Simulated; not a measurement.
# Energy loss in GaAs

GaAs in the cubic space group F4̄3m; a = 5.654 Å. The program computed the response with PBE, for independent particles, on a mesh of 12 × 12 × 12 k-points, with Gaussian lines of 0.25 eV full width, widened afterwards by a Gaussian of 0.60 eV.

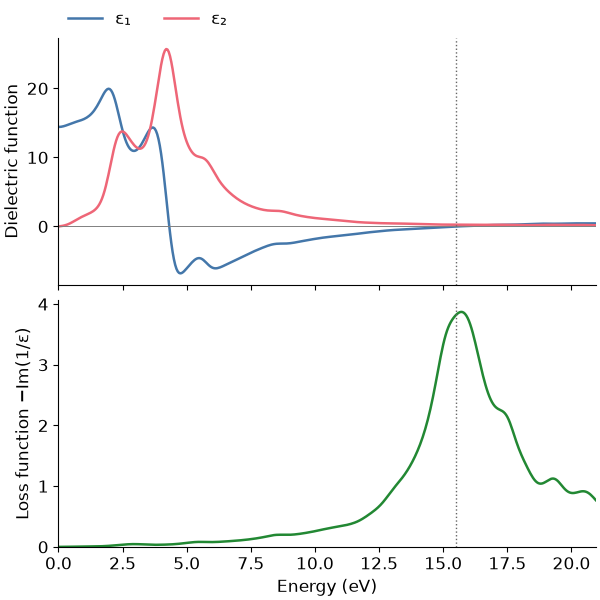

Up to 21 eV, where the spectrum ends, the loss function is highest at 15.7 eV. Close by, at 15.5 eV (dotted), ε₁ rises through zero while ε₂ has fallen to 0.26: the mark of a plasmon.

All this is for vanishing momentum transfer. Local fields are left out.

Cost of the run (SCF and optical response, PBE, GaAs, 2 atoms, k-mesh 7×7×7, cutoff 420 eV, dense mesh 12×12×12): 8.2 s of wall time on 4 threads of Intel Xeon Platinum 8488C (Sapphire Rapids), shared host.
